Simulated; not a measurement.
# Atoms in ZnGa₂Se₄

ZnGa₂Se₄ in the tetragonal space group I4̄, a = 5.420 Å and c = 10.722 Å. The picture shows the structure after relaxing cell and atoms with PBEsol with D3(BJ) dispersion.

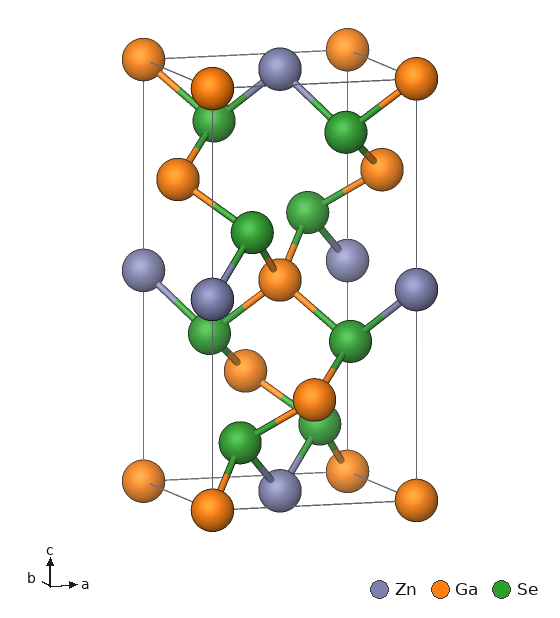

The picture shows more atoms than one cell owns: a corner is shared by eight cells, an edge by four and a face by two. That gives:

| element | place | drawn | share of each | atoms |
| --- | --- | --- | --- | --- |
| Zn | on an edge | 4 | 1/4 | 1 |
| Zn | on a face | 2 | 1/2 | 1 |
| Ga | at a corner | 8 | 1/8 | 1 |
| Ga | on a face | 4 | 1/2 | 2 |
| Ga | inside | 1 | 1 | 1 |
| Se | inside | 8 | 1 | 8 |

So the cell holds 2 Zn, 4 Ga and 8 Se, which is two formula units of ZnGa₂Se₄.

Its volume is 315.01 Å³ and the atoms in it weigh 1041.42 u, so the density is 1041.42 × 1.6605 / 315.01 = 5.49 g/cm³.

Whether ZnGa₂Se₄ takes this structure at room conditions isn't tested here.

The run (cell relaxation, PBEsol+D3(BJ), ZnGa2Se4, 7 atoms, k-mesh 6×6×6, cutoff 420 eV) took 42 s on 4 threads of Intel Xeon Platinum 8375C at 2.90GHz (Ice Lake), shared host.
